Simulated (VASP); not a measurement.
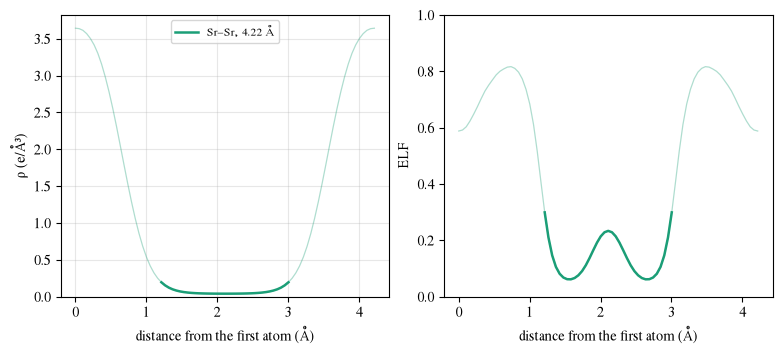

Sr. Valence charge density (pseudo) and electron localisation function along straight lines between neighbouring atoms. Thin, pale parts lie inside the atomic spheres.

Space group Im-3m.

Method: VASP, VASP Kohn-Sham DFT of a periodic cell, PBE, VASP PAW PBE potentials, materialsproject.

Core electrons are frozen (PAW), and the valence fields are smoothed inside the atomic spheres.

Input file:

```
from ase import Atoms
from ase.calculators.vasp import Vasp
from ase.dft.bandgap import bandgap

atoms = Atoms(
    ['Sr'],
    cell=[[-2.435, 2.435, 2.435], [2.435, -2.435, 2.435], [2.435, 2.435, -2.435]],
    scaled_positions=[[0.0, 0.0, 0.0]],
    pbc=True,
)
calc = Vasp(
    directory='calc',
    xc='pbe',
    pp='PBE',
    setups='materialsproject',
    prec='Accurate',
    encut=520,
    ediff=1e-06,
    ismear=0,
    sigma=0.1,
    lreal=False,
    lasph=True,
    nelm=100,
    algo='Normal',
    isif=2,
    lwave=False,
    lcharg=True,
    lelf=True,
    lvhar=True,
    kpts=[8, 8, 8],
    gamma=True,
    nbands=11,
)
atoms.calc = calc

print('energy (eV):', atoms.get_potential_energy())
print('free energy (eV):', atoms.get_potential_energy(force_consistent=True))
print('forces (eV/A):')
print(atoms.get_forces())
print('stress (eV/A^3, Voigt):', atoms.get_stress())
print('Fermi level (eV):', calc.get_fermi_level())
gap, top, bottom = bandgap(calc)
print('band gap (eV):', gap, 'from (spin, k, band)', top, 'to', bottom)
```

Launched as:

```sh
python run.py
```

Below, planes, directions and counts refer to the conventional cell (a = 4.87 Å, b = 4.87 Å, c = 4.87 Å, α = 90.00°, β = 90.00°, γ = 90.00°).

**What can be read from the curves?**

Sr–Sr (4.22 Å): ρ at the midpoint is about 0.04 e/Å³; the ELF is about 0.25 at the midpoint: no localised pair shows between them.

Run time: the PBE single point behind this took 22 s on one MPI rank of AMD EPYC 7R43 (Zen 3). The host was shared with other jobs, which can slow a run.
